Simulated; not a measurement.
# Bands of YCuTe₂ along high-symmetry lines

YCuTe₂ (space group P3m1, No. 156); a = 4.289 Å and c = 6.777 Å. These bands were taken from a PBEsol calculation by the program (a plane-wave cutoff of 420 eV and 9 × 9 × 6 k-points). Dots are the computed points. Zero is the top of the valence band.

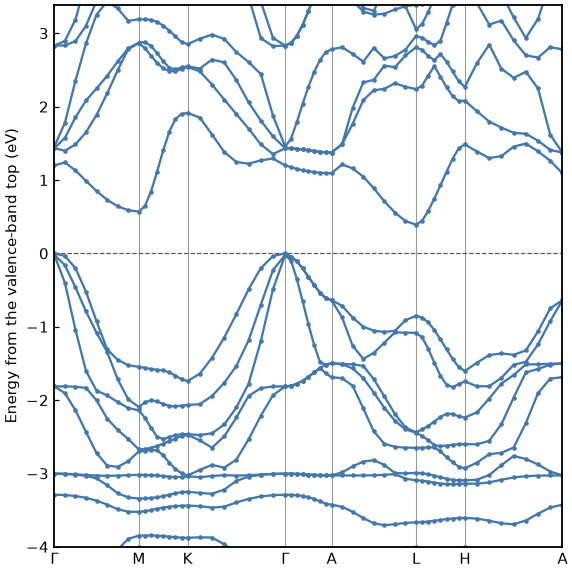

Along this path the valence-band top lies at Γ and the conduction-band bottom at L. The gap between them is 0.39 eV and indirect; the smallest vertical gap is 1.20 eV, at Γ. Spin–orbit coupling is left out; with Te in the crystal it would split and shift some of these bands, gaps included. The structure is taken as given: this run doesn't tell whether it is the form that the compound takes at room conditions.

| point | highest filled (eV) | lowest empty (eV) | difference (eV) |
| --- | --- | --- | --- |
| Γ | 0.00 | 1.20 | 1.20 |
| M | −1.55 | 0.57 | 2.12 |
| K | −1.74 | 1.91 | 3.66 |
| A | −0.64 | 1.09 | 1.73 |
| L | −0.85 | 0.39 | 1.24 |
| H | −1.60 | 1.49 | 3.09 |

What the underlying runs cost (PBEsol, YCuTe2, 4 atoms, k-mesh 9×9×6, cutoff 420 eV), all on 2 threads of Intel Xeon 6975P-C (Granite Rapids), shared host:

| run | dense mesh | wall time |
| --- | --- | --- |
| cell relaxation | – | 27 s |
| SCF, dense-mesh levels and bands, from a saved state | 18×18×10 | 33 s |
